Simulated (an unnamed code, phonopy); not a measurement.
# ZrB2: free energy at 300 K against volume, fitted and tested on a withheld row

System: ZrB2, 1 Zr and 2 B in the cell, space group P6/mmm. From the study “Grüneisen parameters and expansion of ZrB2 (P6/mmm)”.

Method: DFT PBEsol, scalar-relativistic, plane waves, PAW; PAW set soft_1 (unnamed code). Settings shared by all rows: cutoff 420 eV. The q-mesh is coarse, and the expansion can converge slowly with it.

Results; the value marked ? is withheld:

```csv
volume (Å³/atom),free energy at 300 K (meV/atom)
9.7746,13.26
9.9257,5.32
10.077,1.22
10.228,0.68
10.379,3.45
10.581,?
```

Q: Choose a law, fit it, and give the withheld free energy at 300 K (volume = 10.581 Å³/atom).

**Law.** Energy against volume follows the Birch–Murnaghan form, which is a polynomial in the Eulerian strain: second order (which fixes B′ at 4), a parabola in t = (V/10.228)^(−2/3) − 1. In symbols, E = c0 + c1 t + c2 t², with free energy at 300 K in meV/atom.

**Fit.** Least squares on 5 rows gives c0 = 0.6822, c1 = -117.528 and c2 = 17183.9.

| volume (Å³/atom) | t | computed | fit | computed − fit |
| --- | --- | --- | --- | --- |
| 9.7746 | 0.030689 | 13.26 | 13.260 | 0.000 |
| 9.9257 | 0.020202 | 5.32 | 5.321 | -0.001 |
| 10.077 | 0.009965 | 1.22 | 1.217 | 0.003 |
| 10.228 | 0 | 0.68 | 0.682 | -0.002 |
| 10.379 | -0.0097227 | 3.45 | 3.449 | 0.001 |

The slope vanishes at t = 0.00342, so the minimum lies at V = 10.228 × (1 + t)^(−3/2) = 10.18 Å³/atom. There B = V d²E/dV² = (4/9)(1 + t)² (d²E/dt²) / V = 242 GPa.

**Prediction.** At volume = 10.581 Å³/atom, t = -0.022367, so the law predicts 11.907 meV/atom. The computed value is 11.88 meV/atom, 0.027 below the prediction. The row lies beyond the fitted rows, so this is an extrapolation. The miss is 17 times the rms residual of the fit, 0.002.

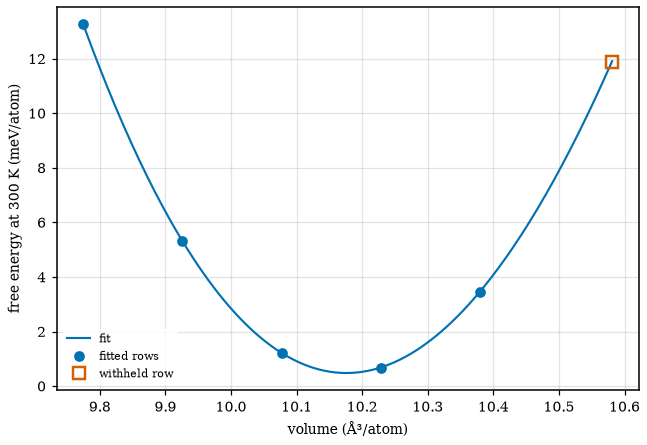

The rows, the fitted law and the withheld row.

Measured cost of this study's runs, whether or not they are used above (unnamed code, PBEsol, ZrB2, 3 atoms, cutoff 420 eV), all on 1 × NVIDIA GB200 (shared by up to 2 runs) with 18 threads of Arm Neoverse V2, shared host:

| run | k-mesh | q-mesh | runs | wall time |
| --- | --- | --- | --- | --- |
| SCF | 6×6×6 | – | 1 | 0.77 s |
| cell relaxation | 15×15×12 | – | 7 | 2.6 to 4.2 s each |
| DFPT phonons | 15×15×12 | 3×3×4 | 6 | 4.9 to 5.8 s each |

[Logs are printed without paths, hosts, clocks, repeated set-up lines and the standing remarks that a program may print on its own settings, such as how far it seeks lower states.]

[Hosts, paths, dates, database ids (printed as entryN), source tags and the programs' standing remarks are cut or masked in the printed files.]

[A step with changed settings may run another functional than the one named; its input shows which.]
